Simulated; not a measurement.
## Run report: Mo3S4, geometry relaxation (part 1 of 2)

The run: geometry relaxation of Mo3S4 (14 atoms in the cell). Method and program: DFT, PBE, plane-wave PAW, default files, scalar-relativistic, frozen cores, no spin polarisation.

Its volume is 1.02 times that of the source entry. It belongs to a series of runs on one base structure; here: volume scaled by 1.02, ions relaxed.

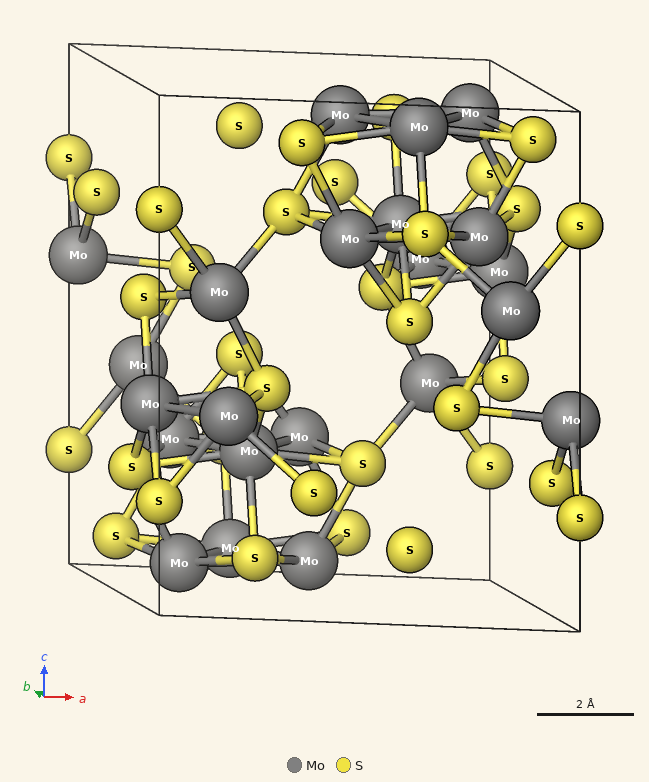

**Figure 1.** The input geometry (ball-and-stick view of the cell 3 times as large as that of the calculation, set on its symmetry axes, seen slightly off an axis).

### Key numbers

```tsv
quantity	value
outcome	converged
space group (tolerance 0.01 Å)	R-3 (148)
electrons treated	132
free energy	−36962.4979 eV
Fermi energy	10.349 eV
pressure	0.54 GPa
final volume	271.15 Å³
field gradient V_zz (10²¹ V/m²)	Mo 1.99, Mo 1.99, Mo 1.99, Mo 1.99, Mo 1.99, Mo 1.99, S −1.32, S −1.32 (the first 8 of 14 sites)
largest force (length of the vector) at the end, held atoms and coordinates included	0.011 eV/Å
final cell	a = 6.474 Å, b = 6.474 Å, c = 6.474 Å, α = 91.32°, β = 91.32°, γ = 91.32°
hardware	4 threads of Intel Xeon @ 2.50GHz (Skylake/Cascade Lake), 64 GiB of memory available, shared host
wall time	64 s (CPU time 3.9 min)
peak memory	1.3 GiB
```

### Remarks

The program warns: the field gradients leave out spin–orbit coupling; the SCF threshold is looser than advised for the printed stress.

### The input
```yaml
crystal:
  lattice:
    - [4.6304636543, 2.6733994373, 3.6506883821]
    - [-4.6304636543, 2.6733994373, 3.6506883821]
    - [0.0, -5.3467988746, 3.6506883821]
  atoms:
    - { symbol: Mo, position: [0.2119459901, 0.4054849898, 0.5509156288] }
    - { symbol: Mo, position: [0.5509156288, 0.2119459901, 0.4054849898] }
    - { symbol: Mo, position: [0.4054849898, 0.5509156288, 0.2119459901] }
    - { symbol: Mo, position: [0.7880540099, 0.5945150102, 0.4490843712] }
    - { symbol: Mo, position: [0.4490843712, 0.7880540099, 0.5945150102] }
    - { symbol: Mo, position: [0.5945150102, 0.4490843712, 0.7880540099] }
    - { symbol: S, position: [0.219355624, 0.219355624, 0.219355624] }
    - { symbol: S, position: [0.780644376, 0.780644376, 0.780644376] }
    - { symbol: S, position: [0.3872198, 0.1317742036, 0.7356728982] }
    - { symbol: S, position: [0.7356728982, 0.3872198, 0.1317742036] }
    - { symbol: S, position: [0.1317742036, 0.7356728982, 0.3872198] }
    - { symbol: S, position: [0.6127802, 0.8682257964, 0.2643271018] }
    - { symbol: S, position: [0.2643271018, 0.6127802, 0.8682257964] }
    - { symbol: S, position: [0.8682257964, 0.2643271018, 0.6127802] }
kpoints:
  mp_grid: { grid: [6, 6, 6] }
scf:
  occupations: { method: fermi_dirac, width: 0.05 }
hamiltonian:
  xc: pbe
  pseudopotentials: { kind: paw, frozen_core: stored }
output:
  forces: true
  stress: true
  populations: true
  efg: { quadrupole_moments_barn: { Mo: -0.022, S: -0.0694 } }
  write_density: true
  write_potential: true
  elf: true
  volumetric_format: npy
relax:
  f_tol: 0.02
  max_steps: 60
```

Run as:
```bash
dft run input.yaml --threads 4 --pin off --max-ram 8192MiB --backend cpu --events-out ev --progress --plain --runs-dir out
```

### What the program printed
```
Warning: output.stress: scf.convergence.dr2_threshold = 1e-7 eV (the SCF's general default) is looser than the 1.4e-9 eV advised for a printed stress (1e-10 eV for each atom of the cell: 14). What an SCF threshold leaves in a stress goes as its square root, and in the free energy as the threshold itself, and one threshold admits the most on a small cell: of the crystals measured, under no hybrid functional and no lock of the moments, on runs that ended without the residual-converged pass, on stresses that held no estimate of that error, the worst erred by over 100 MPa in a component at 1e-7 eV an atom and by under 5 at 1e-10. Every solve of this run answers to scf.convergence.dr2_threshold, and the tensor of one is reported: a single SCF on the reported geometry and on this run's grids (its basis.xc_grid and basis.ecutrho_ratio typed), with scf.convergence.dr2_threshold at 1.4e-9 eV or tighter, prints it and tightens no other solve. Else set scf.convergence.dr2_threshold to 1.4e-9 eV or tighter. The threshold is an SCF's pass mark: one that does not reach it within its budget of iterations ends unconverged, or closes short of it on a stop that the run arms, and scf.convergence.dr2_threshold's page says what that costs each kind of run
Mo: output.efg is read without spin–orbit coupling, which moves field gradients at and beside such atoms by some per cent and up to a factor of two; PAW files take it under magnetization.noncollinear and magnetization.spin_orbit
Engine: dft, x86_64-unknown-linux-gnu
Pseudopotentials: kind: paw
Pseudopotential: Mo, paw, valence charge 14, recommended cutoff 420 eV (normal), Mo.paw
Pseudopotential: S, paw, valence charge 6, recommended cutoff 420 eV (normal), S.paw
Functional definition: PBE
  parameter kappa = 0.804
  parameter beta = 0.06672455060314922
  exchange = pbe_x(kappa = kappa, mu = beta*pi^2/3)
  correlation = pbe_c(beta = beta)
Crystal: 14 atoms, lattice volume = 271.153 Å³
Basis set: ecut = 420 eV, 5281 PW (Γ), exchange–correlation on 90×90×90 points (8 copies of the dense FFT grid, shifted against one another)
Bands: 80, of which v1, the nominal top of the filled ones, is band 66 counted from 1 (65 counted from 0)
Symmetry: 6 space group operations
Space group: R-3 (ITA 148), of the structure as read, at distance tolerance 6.5e-5 Å
k-points: 40 of 216
Non-local potential: Mo, projectors of the file, l = 0: 3, l = 1: 2, l = 2: 2, l = 3: 1
Non-local potential: S, projectors of the file, l = 0: 2, l = 1: 2, l = 2: 2
PAW form: soft (Blöchl's): semilocal exchange-correlation on the pseudo side does not see the compensation charge
PAW one-centre angular grid: Mo, 590 points (default); XC on 64 Gauss nodes
PAW one-centre angular grid: S, 110 points (default); XC on 64 Gauss nodes
Initial density: superposition of atomic densities (neutral atoms: chi_scale 0, normalization atom), corrected by the library's trained network
Initial wavefunctions: pseudopotential atomic-orbital guess
Functional: x = pbe(κ = 0.804, μ = 0.2195149727645171), c = pbe(β = 0.06672455060314922)
SCF iter   1: F=—  HF=-36962.478178 eV  |F-HF|=—  |Δ(HF+E_count)|=         —  Δρ=6.15e-3  dr2=6.14e-2  ethr=1.77e-3  ⟨swp⟩=7.0  Hψ=13181  notcnv=0  defer=32
preconditioner: auto → LDOS  [metal: Δε(μ)=0.004 eV  Ē_g=7.054 eV  σ=0.050 eV  W_gap=0.02  n_scr=74 (ndim 8)  ℏωp=20.7 eV  f_vac=0.072  D(μ)=8.13/eV (n_scr^D=56)  β→1.0]
SCF iter   2: F=—  HF=-36962.482796 eV  |F-HF|=—  |Δ(HF+E_count)|=   4.62e-3  Δρ=2.42e-3  dr2=2.77e-2  ethr=4.65e-5  ⟨swp⟩=2.0  Hψ=6429  notcnv=0  defer=167
SCF iter   3: F=—  HF=-36962.476058 eV  |F-HF|=—  |Δ(HF+E_count)|=   6.74e-3  Δρ=8.32e-4  dr2=2.83e-3  ethr=2.10e-5  ⟨swp⟩=2.0  Hψ=5825  notcnv=0  defer=167
SCF iter   4: F=—  HF=-36962.475442 eV  |F-HF|=—  |Δ(HF+E_count)|=   6.16e-4  Δρ=2.15e-4  dr2=1.23e-4  ethr=2.15e-6  ⟨swp⟩=2.0  Hψ=5451  notcnv=0  defer=167
iter 5 did not close the SCF: its close was put off for the readings that it lacked (scf_convergence_deferred on its scf_iter line)
SCF iter   5: F=-36962.475412 eV  HF=-36962.475415 eV  |F-HF|=3.37e-6  |Δ(HF+E_count)|=   2.64e-5  Δρ=5.04e-5  dr2=6.90e-6  ethr=9.32e-8  ⟨swp⟩=2.0  Hψ=4725  notcnv=0  defer=167
SCF iter   6: F=-36962.475415 eV  HF=-36962.475415 eV  |F-HF|=3.87e-7  |Δ(HF+E_count)|=   1.67e-7  Δρ=1.57e-5  dr2=7.18e-7  ethr=5.23e-9  ⟨swp⟩=8.2  Hψ=25518  notcnv=0
SCF 1 converged in 6 iterations: F = -36962.475415 eV  dr2 = 7.18e-7
  greatest PAW one-centre occupation: 0.998 electrons in one spin orbital (limit 2), on the Mo atom at site 5 (counted from 0), in its partial waves of l = 0
relax step   1: F+E_penalty+E_count = -36962.47541507 eV  Δ(F+E_penalty+E_count) = +0.000e0 eV  max|allowed force component| = 3.095e-1 eV/Å  Δτ_max = 0.0000 Å  (6 SCF iters, dr2 threshold 1.00e-5 eV, accepted)
Initial density: handed on by an earlier stage of this run
Initial wavefunctions: those handed on with the density
iter 1 solved again at ethr=2.73e-5 eV; its pass at ethr=3.10e-3 eV (dr2=3.60e-2 eV) is discarded
SCF iter   1: F=—  HF=-36962.494669 eV  |F-HF|=—  |Δ(HF+E_count)|=         —  Δρ=2.82e-3  dr2=3.68e-2  ethr=2.73e-5  ⟨swp⟩=2.0  Hψ=9256  notcnv=0  defer=178
preconditioner: auto → LDOS  [metal: Δε(μ)=0.007 eV  Ē_g=7.120 eV  σ=0.050 eV  W_gap=0.03  n_scr=74 (ndim 8)  ℏωp=20.7 eV  f_vac=0.078  D(μ)=9.77/eV (n_scr^D=80)  β→1.0]
SCF iter   2: F=—  HF=-36962.491164 eV  |F-HF|=—  |Δ(HF+E_count)|=   3.50e-3  Δρ=1.31e-3  dr2=7.55e-3  ethr=2.73e-5  ⟨swp⟩=2.0  Hψ=4686  notcnv=0  defer=178
SCF iter   3: F=—  HF=-36962.489748 eV  |F-HF|=—  |Δ(HF+E_count)|=   1.42e-3  Δρ=5.17e-4  dr2=1.96e-3  ethr=5.72e-6  ⟨swp⟩=2.0  Hψ=5442  notcnv=0  defer=178
SCF iter   4: F=—  HF=-36962.489491 eV  |F-HF|=—  |Δ(HF+E_count)|=   2.57e-4  Δρ=1.36e-4  dr2=1.33e-4  ethr=1.48e-6  ⟨swp⟩=2.1  Hψ=4739  notcnv=0  defer=178
SCF iter   5: F=—  HF=-36962.489470 eV  |F-HF|=—  |Δ(HF+E_count)|=   2.14e-5  Δρ=3.28e-5  dr2=6.18e-6  ethr=4.54e-9  ⟨swp⟩=10.2  Hψ=28655  notcnv=0
SCF iter   6: F=-36962.489469 eV  HF=-36962.489469 eV  |F-HF|=2.66e-7  |Δ(HF+E_count)|=   5.21e-7  Δρ=9.08e-6  dr2=3.49e-7  ethr=4.54e-9  ⟨swp⟩=10.1  Hψ=24267  notcnv=0
SCF 2 converged in 6 iterations: F = -36962.489469 eV  dr2 = 3.49e-7
relax step   2: F+E_penalty+E_count = -36962.48946895 eV  Δ(F+E_penalty+E_count) = -1.405e-2 eV  max|allowed force component| = 1.383e-1 eV/Å  Δτ_max = 0.0300 Å  (6 SCF iters, dr2 threshold 5.99e-6 eV, accepted)
SCF iter   1: F=—  HF=-36962.498746 eV  |F-HF|=—  |Δ(HF+E_count)|=         —  Δρ=1.35e-3  dr2=8.08e-3  ethr=4.41e-5  ⟨swp⟩=2.0  Hψ=6069  notcnv=0  defer=176
preconditioner: auto → LDOS  [metal: Δε(μ)=0.006 eV  Ē_g=7.117 eV  σ=0.050 eV  W_gap=0.03  n_scr=74 (ndim 8)  ℏωp=20.7 eV  f_vac=0.076  D(μ)=8.92/eV (n_scr^D=80)  β→1.0]
SCF iter   2: F=—  HF=-36962.498096 eV  |F-HF|=—  |Δ(HF+E_count)|=   6.50e-4  Δρ=6.92e-4  dr2=2.59e-3  ethr=6.12e-6  ⟨swp⟩=2.0  Hψ=5263  notcnv=0  defer=174
SCF iter   3: F=—  HF=-36962.497566 eV  |F-HF|=—  |Δ(HF+E_count)|=   5.30e-4  Δρ=2.47e-4  dr2=4.06e-4  ethr=1.96e-6  ⟨swp⟩=2.0  Hψ=5194  notcnv=0  defer=174
SCF iter   4: F=—  HF=-36962.497688 eV  |F-HF|=—  |Δ(HF+E_count)|=   1.22e-4  Δρ=5.20e-5  dr2=1.57e-5  ethr=3.07e-7  ⟨swp⟩=2.0  Hψ=4990  notcnv=0  defer=174
SCF iter   5: F=-36962.497685 eV  HF=-36962.497686 eV  |F-HF|=5.27e-7  |Δ(HF+E_count)|=   2.28e-6  Δρ=1.29e-5  dr2=8.09e-7  ethr=9.06e-10  ⟨swp⟩=9.3  Hψ=26775  notcnv=0
SCF 3 converged in 5 iterations: F = -36962.497685 eV  dr2 = 8.09e-7
relax step   3: F+E_penalty+E_count = -36962.49768512 eV  Δ(F+E_penalty+E_count) = -8.216e-3 eV  max|allowed force component| = 2.564e-2 eV/Å  Δτ_max = 0.0110 Å  (5 SCF iters, dr2 threshold 1.20e-6 eV, accepted)
SCF iter   1: F=—  HF=-36962.497693 eV  |F-HF|=—  |Δ(HF+E_count)|=         —  Δρ=1.70e-4  dr2=1.45e-4  ethr=6.18e-7  ⟨swp⟩=2.0  Hψ=5702  notcnv=0  defer=174
preconditioner: auto → LDOS  [metal: Δε(μ)=0.001 eV  Ē_g=7.112 eV  σ=0.050 eV  W_gap=0.01  n_scr=74 (ndim 8)  ℏωp=20.7 eV  f_vac=0.076  D(μ)=8.88/eV (n_scr^D=80)  β→1.0]
SCF iter   2: F=—  HF=-36962.497690 eV  |F-HF|=—  |Δ(HF+E_count)|=   2.85e-6  Δρ=1.21e-4  dr2=9.26e-5  ethr=1.10e-7  ⟨swp⟩=2.3  Hψ=5972  notcnv=0  defer=174
SCF iter   3: F=—  HF=-36962.497888 eV  |F-HF|=—  |Δ(HF+E_count)|=   1.98e-4  Δρ=3.19e-5  dr2=5.01e-6  ethr=7.01e-8  ⟨swp⟩=2.0  Hψ=5111  notcnv=0  defer=174
SCF iter   4: F=—  HF=-36962.497887 eV  |F-HF|=—  |Δ(HF+E_count)|=   1.20e-6  Δρ=6.16e-6  dr2=1.18e-7  ethr=3.80e-9  ⟨swp⟩=2.0  Hψ=5096  notcnv=0  defer=174
SCF iter   5: F=-36962.497887 eV  HF=-36962.497887 eV  |F-HF|=3.46e-9  |Δ(HF+E_count)|=  7.49e-10  Δρ=1.47e-6  dr2=7.58e-9  ethr=7.58e-11  ⟨swp⟩=9.1  Hψ=22017  notcnv=0
SCF 4 converged in 5 iterations: F = -36962.497887 eV  dr2 = 7.58e-9
relax step   4: F+E_penalty+E_count = -36962.49788690 eV  Δ(F+E_penalty+E_count) = -2.018e-4 eV  max|allowed force component| = 1.004e-2 eV/Å  Δτ_max = 0.0014 Å  (5 SCF iters, accepted)
```

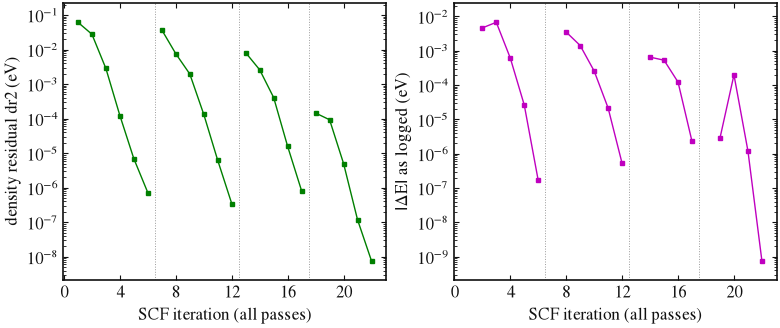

**Figure 2.** Convergence of the self-consistent field: density residual dr2 and size of the energy change against the SCF iteration. The dotted lines part the SCF passes of the relaxation: geometry steps, rejected trials and re-solves on a re-selected basis. The passes take 6, 6, 5 and 5 iterations.

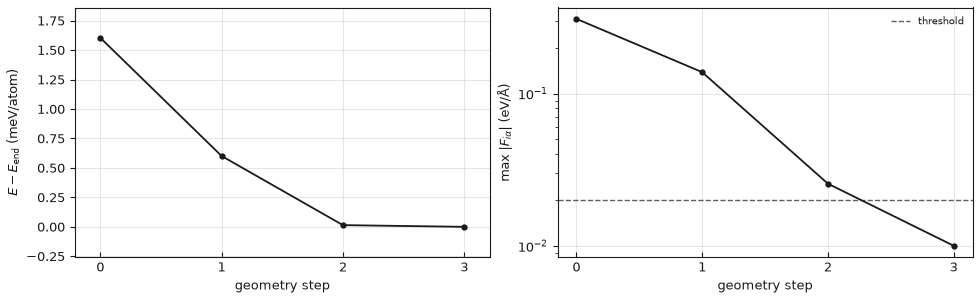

**Figure 3.** Progress of the relaxation, step by step (the first geometry is step 0 here and step 1 in the log).

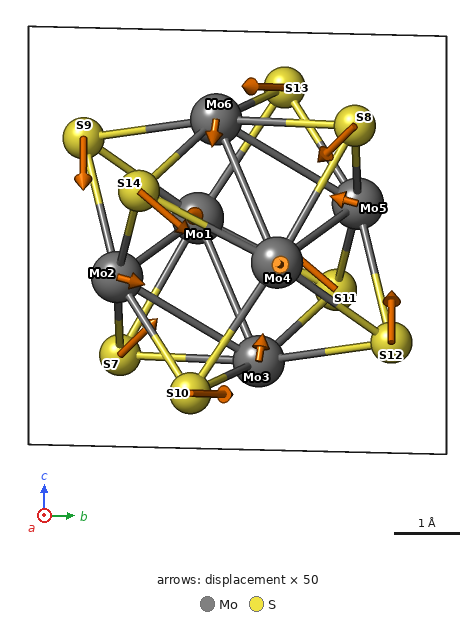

**Figure 4.** The starting structure with the displacements as orange arrows, magnified 50 times (ball-and-stick view of the cell of the calculation, along the a axis). The largest moves, 0.021 Å, are those of S9, S10, S11, S12, S13 and S14. By element the largest moves are S 0.021 Å, Mo 0.009 Å. The cell doesn't change. Among the contacts that change: Mo1–S11 2.468 → 2.453 Å, Mo1–S7 2.439 → 2.424 Å, Mo1–Mo2 2.728 → 2.717 Å, Mo1–S9 2.447 → 2.439 Å. The space group stays R-3 (No. 148). The energy falls by 1.6 meV per atom in 3 geometry steps. Largest force component: 0.31 eV/Å at the start, 0.01 eV/Å at the end. (Atoms are counted from 1 in the order of the input.)

```
NSCF: frozen V_eff on 40 k-points
the band table was solved once a step of the walk had ended and its energy, with any forces and stress, was formed, with the checks that follow a solve (14449 applications of the Hamiltonian). They found nothing against the state; the energy, forces and stress were not computed again (output.eigenvalues in the input reference)
SCF converged after 5 iterations
Free energy (F): -36962.497887 eV
Harris-Foulkes:  -36962.497887 eV  (|F-HF|=3.46e-9)
Internal energy: -36962.425013 eV  (E = F + TS)
E sigma→0 (E₀):  -36962.461450 eV
Entropy (-TS):   -0.072874 eV (-5.205 meV/atom)
Fermi energy:    10.348883 eV
--- Per-component energies (eV) ---
  E_band       = -1056.206862
  E_kinetic    = 3512.407923
  E_local      = -12522.100389  (includes V_loc(G=0)·N_el)
  E_nonlocal   = 1084.130035
  E_hartree    = 4925.311638
  E_xc         = -1880.542599
  E_vxc        = -2077.531520  (∫ρ·V_xc dr)
  E_paw        = -24010.632418  (= ΣΔE_a)
  E_vpaw       = -903.742589  (= ΣTr[D̂ρ^β])
  E_aug_tail   = 0.000281  (compensation charges beyond the density's cutoff)
  E_ewald      = -8070.999484
  E_smearing   = -0.072874  (= −TS)
  E_closure    = -0.000000  (closes the sum)
  Σ components = -36962.497887   (vs F -36962.497887, Δ=0.00e0)
--- Forces (eV/Å), atoms counted from 1 ---
  atom   1  Mo    -0.00774300    -0.00666562    -0.00390616
  atom   2  Mo     0.00964409    -0.00337282    -0.00390616
  atom   3  Mo    -0.00190110     0.01003844    -0.00390616
  atom   4  Mo     0.00774300     0.00666562     0.00390616
  atom   5  Mo    -0.00964409     0.00337282     0.00390616
  atom   6  Mo     0.00190110    -0.01003844     0.00390616
  atom   7  S     -0.00000000     0.00000000     0.00217805
  atom   8  S      0.00000000    -0.00000000    -0.00217805
  atom   9  S      0.00524423     0.00629973    -0.00583501
  atom  10  S     -0.00807785     0.00139177    -0.00583501
  atom  11  S      0.00283362    -0.00769150    -0.00583501
  atom  12  S     -0.00524423    -0.00629973     0.00583501
  atom  13  S      0.00807785    -0.00139177     0.00583501
  atom  14  S     -0.00283362     0.00769150     0.00583501
  max |Σ_I F_I| component: 2.60e-18 eV/Å
--- Stress (GPa, compression-positive) ---
        0.517448       0.000000       0.000000
       -0.000000       0.517448      -0.000000
        0.000000      -0.000000       0.593296
  P = ⅓ Tr σ = 0.5427 GPa (5.427 kbar)
--- PAW observables at the nuclei: V_zz in 10²¹ V/m², potentials from the cell's mean, atoms counted from 1 ---
  atom   1  Mo V_zz =    +1.993874   η = 0.7521   by run symmetry: allowed   C_q = -1.0607 MHz
            electrostatic potential = -6351.191923 V   contact ρ = none
  atom   2  Mo V_zz =    +1.993874   η = 0.7521   by run symmetry: allowed   C_q = -1.0607 MHz
            electrostatic potential = -6351.191923 V   contact ρ = none
  atom   3  Mo V_zz =    +1.993874   η = 0.7521   by run symmetry: allowed   C_q = -1.0607 MHz
            electrostatic potential = -6351.191923 V   contact ρ = none
  atom   4  Mo V_zz =    +1.993874   η = 0.7521   by run symmetry: allowed   C_q = -1.0607 MHz
            electrostatic potential = -6351.191923 V   contact ρ = none
  atom   5  Mo V_zz =    +1.993874   η = 0.7521   by run symmetry: allowed   C_q = -1.0607 MHz
            electrostatic potential = -6351.191923 V   contact ρ = none
  atom   6  Mo V_zz =    +1.993874   η = 0.7521   by run symmetry: allowed   C_q = -1.0607 MHz
            electrostatic potential = -6351.191923 V   contact ρ = none
  atom   7  S  V_zz =    -1.317737   η = 0.0000   by run symmetry: allowed   C_q = +2.2113 MHz
            electrostatic potential = -1636.711734 V   contact ρ = none
  atom   8  S  V_zz =    -1.317737   η = 0.0000   by run symmetry: allowed   C_q = +2.2113 MHz
            electrostatic potential = -1636.711734 V   contact ρ = none
  atom   9  S  V_zz =    -4.180265   η = 0.8692   by run symmetry: allowed   C_q = +7.0148 MHz
            electrostatic potential = -1635.916460 V   contact ρ = none
  atom  10  S  V_zz =    -4.180265   η = 0.8692   by run symmetry: allowed   C_q = +7.0148 MHz
            electrostatic potential = -1635.916460 V   contact ρ = none
  atom  11  S  V_zz =    -4.180265   η = 0.8692   by run symmetry: allowed   C_q = +7.0148 MHz
            electrostatic potential = -1635.916460 V   contact ρ = none
  atom  12  S  V_zz =    -4.180265   η = 0.8692   by run symmetry: allowed   C_q = +7.0148 MHz
            electrostatic potential = -1635.916460 V   contact ρ = none
  atom  13  S  V_zz =    -4.180265   η = 0.8692   by run symmetry: allowed   C_q = +7.0148 MHz
            electrostatic potential = -1635.916460 V   contact ρ = none
  atom  14  S  V_zz =    -4.180265   η = 0.8692   by run symmetry: allowed   C_q = +7.0148 MHz
            electrostatic potential = -1635.916460 V   contact ρ = none
```
